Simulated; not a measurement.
# Zr on the Mg site in MgF₂: how the atoms around it move

Zr on the Mg site in MgF₂, a crystal with space group P4₂/mnm: neutral, in a supercell of 72 atoms. The atoms were relaxed with PBEsol.

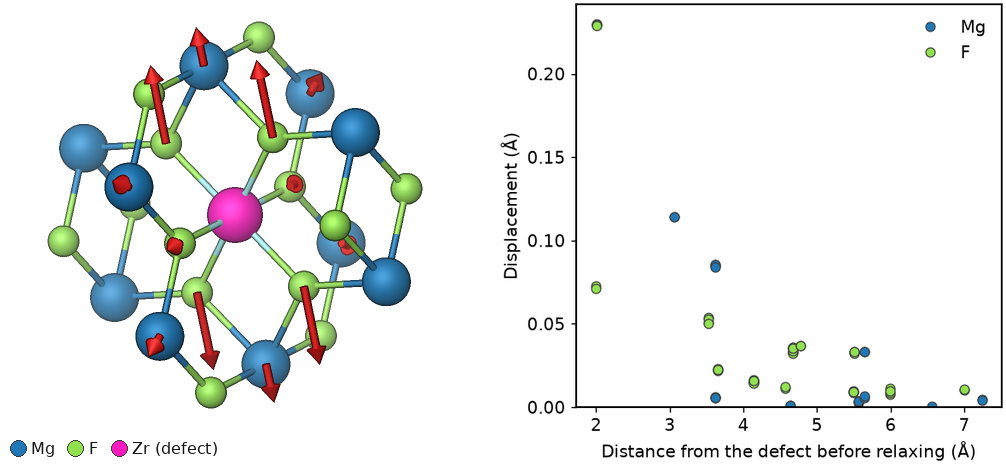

Left: the surroundings of the defect before relaxing, with arrows 7 times as long as the displacements. Right: how far each other atom moves.

The nearest neighbours of the Zr atom are six F. Their distance from it grows from 2.00 to 2.14 Å on average. They don't all do so alike: afterwards they lie between 2.06 and 2.19 Å away. The largest displacement of another atom is 0.23 Å; beyond 4.6 Å, half the shortest distance between a defect and its periodic image, no atom moves by more than 0.04 Å.

Measured cost: 1.7 min on 4 threads of Arm Neoverse V1, shared host (relaxation of atoms, PBEsol, Mg23ZrF48, 72 atoms, k-mesh 1×1×1, cutoff 420 eV).
